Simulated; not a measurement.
# Li on the Nb site in LiNbF₆: how the atoms around it move

Li on the Nb site in LiNbF₆, a crystal with space group R3̄: neutral, in a supercell of 64 atoms. The atoms were relaxed with PBEsol.

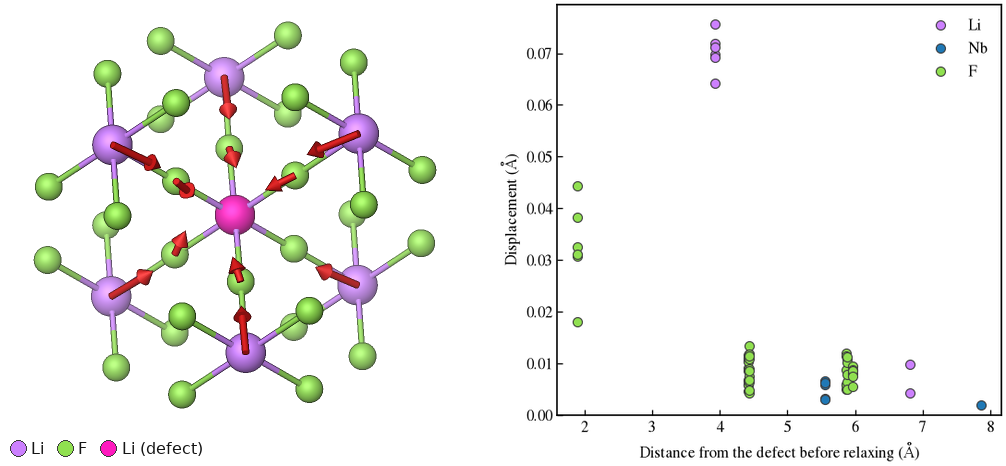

Left: the surroundings of the defect before relaxing, with arrows 20 times as long as the displacements. Right: how far each other atom moves.

The nearest neighbours of the Li atom are six F. Their distance from it shrinks from 1.90 to 1.87 Å on average. The largest displacement of another atom is 0.08 Å; beyond 5.6 Å, half the shortest distance between a defect and its periodic image, no atom moves by more than 0.02 Å.

The run (relaxation of atoms, PBEsol, Li9Nb7F48, 64 atoms, k-mesh 1×1×1, cutoff 420 eV) took 3 min on 4 threads of Arm Neoverse V2, shared host.
